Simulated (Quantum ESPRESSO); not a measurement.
# Energy-loss spectra of AlAs at finite momentum

What would EELS show for AlAs at finite q?

Calculated with Quantum ESPRESSO 7.5; DFT, PBE, plane waves with norm-conserving potentials (PseudoDojo), scalar-relativistic, Liouville-Lanczos linear response at finite momentum transfer.

### 1. Set-up

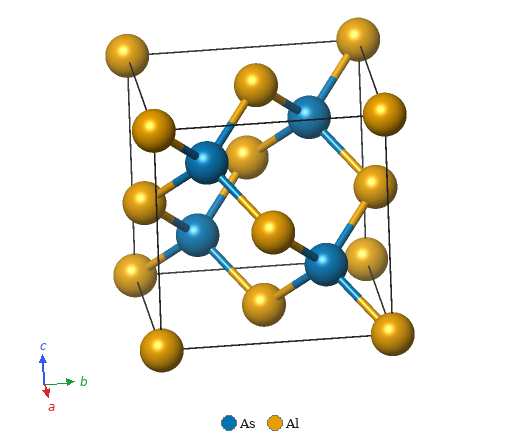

The starting structure, seen slightly off an axis (arsenic blue, aluminium orange). This picture shows the conventional cell, with its axes. Bonds to atoms that aren't drawn are left out. Some periodic images of atoms are drawn too.

Structure file:

```cif
data_structure
_symmetry_space_group_name_H-M 'F-43m'
_symmetry_Int_Tables_number 216
_cell_length_a 5.6608
_cell_length_b 5.6608
_cell_length_c 5.6608
_cell_angle_alpha 90.000
_cell_angle_beta 90.000
_cell_angle_gamma 90.000
_cell_volume 181.40
loop_
_atom_site_label
_atom_site_type_symbol
_atom_site_symmetry_multiplicity
_atom_site_Wyckoff_symbol
_atom_site_fract_x
_atom_site_fract_y
_atom_site_fract_z
_atom_site_occupancy
As1 As 4 c 0.25000 0.25000 0.25000 1
Al1 Al 4 a 0.00000 0.00000 0.00000 1
```

### 2. Ground state

The self-consistent density comes first; it also tells whether there is a gap, which decides the occupations and the need for a Drude term.

This step: DFT, PBE, plane waves with norm-conserving potentials (PseudoDojo), scalar-relativistic, ground state (Quantum ESPRESSO 7.5).

The input, scf.in:

```
&control
  calculation = 'scf'
  prefix = 'x'
  outdir = './tmp'
  pseudo_dir = './'
  verbosity = 'high'
/
&system
  ibrav = 0
  nat = 2
  ntyp = 2
  ecutwfc = 70
  occupations = 'smearing'
  smearing = 'fd'
  degauss = 0.003675
  nbnd = 13
/
&electrons
  conv_thr = 1e-09
  electron_maxstep = 100
/
ATOMIC_SPECIES
  As 1.0 As.upf
  Al 1.0 Al.upf
CELL_PARAMETERS angstrom
  0.000000000000 2.830400000000 2.830400000000
  2.830400000000 0.000000000000 2.830400000000
  2.830400000000 2.830400000000 0.000000000000
ATOMIC_POSITIONS crystal
  As 0.750000000000 0.750000000000 0.750000000000
  Al 0.000000000000 0.000000000000 0.000000000000
K_POINTS automatic
  7 7 7 0 0 0
```

Started as:

```console
$ mpirun -n 4 pw.x -nk 4 -in scf.in
```

The log of the run:

```text
for quantum simulation of materials; please cite

     using ibrav=0 with symmetry is DISCOURAGED, use correct ibrav instead

     G-vector sticks info
     --------------------
     sticks:   dense  smooth     PW     G-vecs:    dense   smooth      PW
     Sum        1111    1111    313                24213    24213    3839

     Using Slab Decomposition

     bravais-lattice index     =            0
     lattice parameter (alat)  =       7.5642  a.u.
[...]
hartree contribution      =      74.89470027 Ry
     xc contribution           =     -49.70213303 Ry
     ewald contribution        =    -107.03872604 Ry

     convergence has been achieved in   8 iterations

     XML data file, charge density, pseudopotentials, collected wavefunctions

                                        0.00s GPU  (     172 calls)

=------------------------------------------------------------------------------=
   JOB DONE.
=------------------------------------------------------------------------------=
[key lines of the parts left out:]
!    total energy              =    -216.83160292 Ry
the Fermi energy is     7.2625 ev
```

Run time: 4.1 s. Hardware: 4 MPI ranks of Arm Neoverse V2, shared host; peak memory 0.07 GiB; 16 s of CPU time.

Numbers from this step:

```
total energy           : -216.8 Ry
gap on the k-mesh      : 1.550 eV
direct gap on the mesh : 2.045 eV
```

There is a gap, 1.55 eV on this mesh (points off the mesh can give less).

### 3. Ground state with the final occupations

With the gap or the metal settled, the ground state is repeated with the fitting occupations, and the later steps take its density.

scf.in, as its differences from that of step 2:

```diff
@@ -12,6 +12,3 @@
   ecutwfc = 70
-  occupations = 'smearing'
-  smearing = 'fd'
-  degauss = 0.003675
-  nbnd = 13
+  occupations = 'fixed'
 /
```

Started as:

```console
$ mpirun -n 4 pw.x -nk 4 -in scf.in
```

The log of the run:

```text
[banner, memory and clock lines left out]

     using ibrav=0 with symmetry is DISCOURAGED, use correct ibrav instead

     G-vector sticks info

     bravais-lattice index     =            0
     lattice parameter (alat)  =       7.5642  a.u.
     unit-cell volume          =     306.0343 (a.u.)^3
     number of atoms/cell      =            2
     number of atomic types    =            2
     number of electrons       =        18.00
     number of Kohn-Sham states=            9
[...]
!    total energy              =    -216.83160292 Ry
     estimated scf accuracy    <          2.0E-10 Ry

     The total energy is the sum of the following terms:
     one-electron contribution =    -134.98558943 Ry
     hartree contribution      =      74.89485001 Ry
     xc contribution           =     -49.70213746 Ry
     ewald contribution        =    -107.03872604 Ry

     convergence has been achieved in   8 iterations

     XML data file, charge density, pseudopotentials, collected wavefunctions

                                        0.00s GPU  (     184 calls)
```

Wall time 3.4 s (4 MPI ranks); peak memory 0.07 GiB.

### 4. Loss function, TDDFT

The inverse dielectric function at finite momentum is what electrons and inelastic X-rays measure.

This step: DFT, PBE, plane waves with norm-conserving potentials (PseudoDojo), scalar-relativistic, Liouville-Lanczos linear response at finite momentum transfer (Quantum ESPRESSO 7.5).

The input, eels.in:

```
&lr_input
  prefix = 'x'
  outdir = './tmp'
  restart = .false.
/
&lr_control
  calculator = 'lanczos'
  itermax = 300
  q1 = 0.19112
  q2 = 0.0
  q3 = 0.0
  approximation = 'TDDFT'
  pseudo_hermitian = .true.
/
```

The input, spectrum.in:

```
&lr_input
  prefix = 'x'
  outdir = './tmp'
  eels = .true.
  itermax0 = 300
  itermax = 20000
  extrapolation = 'osc'
  epsil = 0.02205
  units = 1
  start = 0.0
  end = 40
  increment = 0.08
/
```

Started as:

```console
$ mpirun -n 4 turbo_eels.x -nk 4 -in eels.in
$ turbo_spectrum.x -in spectrum.in
```

The log of the run:

```text
[banner, memory and clock lines left out]

     IMPORTANT: XC functional enforced from input :
     Exchange-correlation= PBE
                           (   1   4   3   4   0   0   0)
     Any further DFT definition will be discarded

     G-vector sticks info

     I. Timrov, N. Vast, R. Gebauer, and S. Baroni,
     Electron energy loss and inelastic x-ray scattering cross sections
     from time-dependent density-functional perturbation theory
     Phys. Rev. B 88, 064301 (2013); ibid. 91, 139901 (2015).

     I. Timrov, N. Vast, R. Gebauer, and S. Baroni,
     to time-dependent density-functional perturbation theory
     Comp. Phys. Commun. 196, 460 (2015).

     O. Motornyi, N. Vast, I. Timrov, O. Baseggio, S. Baroni, and A. Dal Corso
     Electron energy loss spectroscopy of bulk gold with ultrasoft
     pseudopotentials and the Liouville-Lanczos method
     Phys. Rev. B  102, 035156 (2020).

     Using the TDDFT approximation

     Transferred momentum: q = (   0.19112   0.00000   0.00000  ) in units 2*pi/a

     G-vector sticks info

     bravais-lattice index     =            0
     lattice parameter (alat)  =       7.5642  a.u.
     unit-cell volume          =     306.0343 (a.u.)^3
     number of atoms/cell      =            2
     number of atomic types    =            2
     number of electrons       =        18.00
     number of Kohn-Sham states=            9
     kinetic-energy cutoff     =      70.0000  Ry
     charge density cutoff     =     280.0000  Ry
     Exchange-correlation= PBE
                           (   1   4   3   4   0   0   0)

     celldm(1)=   7.564177  celldm(2)=   0.000000  celldm(3)=   0.000000
     celldm(4)=   0.000000  celldm(5)=   0.000000  celldm(6)=   0.000000

     crystal axes: (cart. coord. in units of alat)
               a(1) = (   0.000000   0.707107   0.707107 )
               a(2) = (   0.707107   0.000000   0.707107 )
               a(3) = (   0.707107   0.707107   0.000000 )

     reciprocal axes: (cart. coord. in units 2 pi/alat)
               b(1) = ( -0.707107  0.707107  0.707107 )
               b(2) = (  0.707107 -0.707107  0.707107 )
               b(3) = (  0.707107  0.707107 -0.707107 )

     ./As.upf
     Pseudo is Norm-conserving + core correction, Zval = 15.0
     Generated using ONCVPSP code by D. R. Hamann
     Using radial grid of 1358 points,  6 beta functions with:
                l(1) =   0
                l(2) =   0
                l(3) =   1
                l(4) =   1
                l(5) =   2
                l(6) =   2

     ./Al.upf
     Pseudo is Norm-conserving + core correction, Zval =  3.0
     Generated using ONCVPSP code by D. R. Hamann
     Using radial grid of 1876 points,  6 beta functions with:
                l(1) =   0
                l(2) =   0
                l(3) =   1
                l(4) =   1
                l(5) =   2
                l(6) =   2

     atomic species   valence    mass     pseudopotential
     As               15.00     1.00000     As( 1.00)
     Al                3.00     1.00000     Al( 1.00)

     24 Sym. Ops. (no inversion) found

   Cartesian axes

     site n.     atom                  positions (alat units)
         1        As     tau(   1) = (   1.0606602   1.0606602   1.0606602  )
         2        Al     tau(   2) = (   0.0000000   0.0000000   0.0000000  )

     number of k points=   224

     Number of k-points >= 100: set verbosity='high' to print them.

     Dense  grid:    24213 G-vectors     FFT dimensions: (  45,  45,  45)

     The potential is recalculated from file :

     Starting wfcs are   13 atomic wfcs

     Band Structure Calculation
     Davidson diagonalization with overlap

     ethr =  1.00E-11,  avg # of iterations = 13.7

     End of band structure calculation

     Number of k-points >= 100: set verbosity='high' to print the bands.

     highest occupied level (ev):     6.5020

     XML data file, pseudopotentials, collected wavefunctions

     bravais-lattice index     =            0
     lattice parameter (a_0)   =       7.5642  a.u.
     unit-cell volume          =     306.0343 (a.u.)^3
     number of atoms/cell      =            2
     number of atomic types    =            2
     kinetic-energy cut-off    =      70.0000  Ry
     charge density cut-off    =     280.0000  Ry
     Exchange-correlation= PBE
                           (   1   4   3   4   0   0   0)

     celldm(1)=    7.56418  celldm(2)=    0.00000  celldm(3)=    0.00000
     celldm(4)=    0.00000  celldm(5)=    0.00000  celldm(6)=    0.00000

     crystal axes: (cart. coord. in units of a_0)
               a(1) = (  0.0000  0.7071  0.7071 )
               a(2) = (  0.7071  0.0000  0.7071 )
               a(3) = (  0.7071  0.7071  0.0000 )

     reciprocal axes: (cart. coord. in units 2 pi/a_0)
               b(1) = ( -0.7071  0.7071  0.7071 )
               b(2) = (  0.7071 -0.7071  0.7071 )
               b(3) = (  0.7071  0.7071 -0.7071 )

     Atoms inside the unit cell:

   Cartesian axes

     site n.  atom      mass           positions (a_0 units)
        1     As      1.0000   tau( 1) = (    1.06066    1.06066    1.06066  )
        2     Al      1.0000   tau( 2) = (    0.00000    0.00000    0.00000  )

      4 Sym.Ops. (no q -> -q+G )

                                    s                        frac. trans.

      isym =  1     identity

 cryst.   s( 1) = (     1          0          0      )
                  (     0          1          0      )
                  (     0          0          1      )

 cart.    s( 1) = (  1.0000000 -0.0000000  0.0000000 )
                  ( -0.0000000  1.0000000  0.0000000 )
                  ( -0.0000000  0.0000000  1.0000000 )

 cryst.   s( 2) = (    -1          0          0      )
                  (    -1          0          1      )
                  (    -1          1          0      )

 cart.    s( 2) = (  1.0000000  0.0000000 -0.0000000 )
                  ( -0.0000000 -1.0000000 -0.0000000 )
                  ( -0.0000000 -0.0000000 -1.0000000 )

 cryst.   s( 3) = (    -1          0          0      )
                  (    -1          1          0      )
                  (    -1          0          1      )

 cart.    s( 3) = (  1.0000000 -0.0000000  0.0000000 )
                  ( -0.0000000 -0.0000000 -1.0000000 )
                  ( -0.0000000 -1.0000000 -0.0000000 )

 cryst.   s( 4) = (     1          0          0      )
                  (     0          0          1      )
                  (     0          1          0      )

 cart.    s( 4) = (  1.0000000  0.0000000 -0.0000000 )
                  ( -0.0000000  0.0000000  1.0000000 )
                  ( -0.0000000  1.0000000  0.0000000 )

     G cutoff =  405.8090  (  24213 G-vectors)     FFT grid: ( 45, 45, 45)
     number of k points=   224
                       cart. coord. in units 2pi/a_0
        k(    1) = (   0.0000000   0.0000000   0.0000000), wk =   0.0058309
        k(    2) = (   0.1911200   0.0000000   0.0000000), wk =   0.0000000
        k(    3) = (   0.1010153   0.1010153  -0.1010153), wk =   0.0116618
        k(    4) = (   0.2921353   0.1010153  -0.1010153), wk =   0.0000000
        k(    5) = (   0.2020305   0.2020305  -0.2020305), wk =   0.0116618
        k(    6) = (   0.3931505   0.2020305  -0.2020305), wk =   0.0000000
        k(    7) = (   0.3030458   0.3030458  -0.3030458), wk =   0.0116618
        k(    8) = (   0.4941658   0.3030458  -0.3030458), wk =   0.0000000
        k(    9) = (   0.2020305  -0.0000000   0.0000000), wk =   0.0058309
        k(   10) = (   0.3931505  -0.0000000   0.0000000), wk =   0.0000000
        k(   11) = (   0.3030458   0.1010153  -0.1010153), wk =   0.0116618
        k(   12) = (   0.4941658   0.1010153  -0.1010153), wk =   0.0000000
        k(   13) = (   0.4040610   0.2020305  -0.2020305), wk =   0.0116618
        k(   14) = (   0.5951810   0.2020305  -0.2020305), wk =   0.0000000
        k(   15) = (  -0.2020305  -0.4040610   0.4040610), wk =   0.0116618
        k(   16) = (  -0.0109105  -0.4040610   0.4040610), wk =   0.0000000
[...]
k(  217) = (   0.4040610   0.6060915  -0.0000000), wk =   0.0233236
        k(  218) = (   0.5951810   0.6060915  -0.0000000), wk =   0.0000000
        k(  219) = (   0.6060915   0.0000000  -0.4040610), wk =   0.0233236
        k(  220) = (   0.7972115   0.0000000  -0.4040610), wk =   0.0000000
        k(  221) = (  -0.6060915  -0.0000000  -0.4040610), wk =   0.0233236
        k(  222) = (  -0.4149715  -0.0000000  -0.4040610), wk =   0.0000000
        k(  223) = (  -0.0000000  -0.4040610  -0.6060915), wk =   0.0233236
        k(  224) = (   0.1911200  -0.4040610  -0.6060915), wk =   0.0000000

     ./As.upf
     Pseudo is Norm-conserving + core correction, Zval = 15.0
     Generated using ONCVPSP code by D. R. Hamann
     Using radial grid of 1358 points,  6 beta functions with:
                l(1) =   0
                l(2) =   0
                l(3) =   1
                l(4) =   1
                l(5) =   2
                l(6) =   2

     ./Al.upf
     Pseudo is Norm-conserving + core correction, Zval =  3.0
     Generated using ONCVPSP code by D. R. Hamann
     Using radial grid of 1876 points,  6 beta functions with:
                l(1) =   0
                l(2) =   0
                l(3) =   1
                l(4) =   1
                l(5) =   2
                l(6) =   2

     LANCZOS LINEAR-RESPONSE SPECTRUM CALCULATION

     Using the pseudo-Hermitian Lanczos algorithm

     Number of Lanczos iterations =    300

     Lanczos iteration:      1
     alpha(00000001)=  0.000000
     beta (00000001)=  0.722208
     gamma(00000001)=  0.722208
     z1=       1  0.000000000000000E+00  0.000000000000000E+00

     Lanczos iteration:      2
     alpha(00000002)=  0.000000
     beta (00000002)= 22.496897
     gamma(00000002)= 22.496897
     z1=       1  0.321025514514424E-01 -0.247629399705789E-17

     Lanczos iteration:      3
     alpha(00000003)=  0.000000
     beta (00000003)= 26.924378
     gamma(00000003)= 26.924378
     z1=       1  0.000000000000000E+00  0.000000000000000E+00

     Lanczos iteration:      4
     alpha(00000004)=  0.000000
     beta (00000004)= 33.681905
     gamma(00000004)= 33.681905
     z1=       1 -0.256618864642409E-01 -0.111886745204199E-14

     Lanczos iteration:      5
     alpha(00000005)=  0.000000
     beta (00000005)= 39.320784
     gamma(00000005)= 39.320784
     z1=       1  0.000000000000000E+00  0.000000000000000E+00

     Lanczos iteration:      6
     alpha(00000006)=  0.000000
     beta (00000006)= 39.353899
     gamma(00000006)= 39.353899
     z1=       1  0.256402925907827E-01  0.198609205485857E-14

     Lanczos iteration:      7
     alpha(00000007)=  0.000000
     beta (00000007)= 38.169691
     gamma(00000007)= 38.169691
     z1=       1  0.000000000000000E+00  0.000000000000000E+00

     Lanczos iteration:      8
     alpha(00000008)=  0.000000
     beta (00000008)= 33.533353
     gamma(00000008)= 33.533353
     z1=       1 -0.291853324156963E-01 -0.313687092993750E-14

     Lanczos iteration:      9
     alpha(00000009)=  0.000000
     beta (00000009)= 35.458897
     gamma(00000009)= 35.458897
     z1=       1  0.000000000000000E+00  0.000000000000000E+00

     Lanczos iteration:     10
     alpha(00000010)=  0.000000
     beta (00000010)= 32.972428
     gamma(00000010)= 32.972428
     z1=       1  0.313862143956071E-01  0.389365981404922E-14

[... 280 further cycles ...]
     Lanczos iteration:    291
     alpha(00000291)=  0.000000
     beta (00000291)= 35.717141
     gamma(00000291)= 35.717141
     z1=       1  0.000000000000000E+00  0.000000000000000E+00

     Lanczos iteration:    292
     alpha(00000292)=  0.000000
     beta (00000292)= 36.405303
     gamma(00000292)= 36.405303
     z1=       1 -0.420686905849148E-02 -0.491806633056715E-13

     Lanczos iteration:    293
     alpha(00000293)=  0.000000
     beta (00000293)= 35.757638
     gamma(00000293)= 35.757638
     z1=       1  0.000000000000000E+00  0.000000000000000E+00

     Lanczos iteration:    294
     alpha(00000294)=  0.000000
     beta (00000294)= 36.097743
     gamma(00000294)= 36.097743
     z1=       1  0.416723285252980E-02  0.512542389240656E-13

     Lanczos iteration:    295
     alpha(00000295)=  0.000000
     beta (00000295)= 35.900351
     gamma(00000295)= 35.900351
     z1=       1  0.000000000000000E+00  0.000000000000000E+00

     Lanczos iteration:    296
     alpha(00000296)=  0.000000
     beta (00000296)= 36.119549
     gamma(00000296)= 36.119549
     z1=       1 -0.414194335373368E-02 -0.534308332306036E-13

     Lanczos iteration:    297
     alpha(00000297)=  0.000000
     beta (00000297)= 35.779224
     gamma(00000297)= 35.779224
     z1=       1  0.000000000000000E+00  0.000000000000000E+00

     Lanczos iteration:    298
     alpha(00000298)=  0.000000
     beta (00000298)= 36.281082
     gamma(00000298)= 36.281082
     z1=       1  0.408464999857199E-02  0.551459703402246E-13

     Lanczos iteration:    299
     alpha(00000299)=  0.000000
     beta (00000299)= 35.896045
     gamma(00000299)= 35.896045
     z1=       1  0.000000000000000E+00  0.000000000000000E+00

     Lanczos iteration:    300
     alpha(00000300)=  0.000000
     beta (00000300)= 36.215254
     gamma(00000300)= 36.215254
     z1=       1 -0.404864712348766E-02 -0.571103977165519E-13
     End of Lanczos iterations

     Finished linear response calculation...

                                        0.00s GPU  (     150 calls)
                                        0.00s GPU  (    4200 calls)

     US routines

     EELS routines
                                        0.00s GPU  (     150 calls)
```

Elapsed: 3.9 min, on 4 MPI ranks; peak memory 0.2 GiB.

Read-outs, printed or worked out from the files:

```
f-sum rule violated by                                    : 61.66 %
centre of weight of the strongest loss peak in the window : 15.87 eV
```

[end of part 1 of 2]

[Machine, clock, banner and «Message from routine» lines are left out of the logs.]

[Logs are printed without paths, hosts, clocks, repeated set-up lines and the standing remarks that a program may print on its own settings, such as how far it seeks lower states.]

[Hosts, paths, dates, database ids (printed as entryN), source tags and the programs' standing remarks are cut or masked in the printed files.]
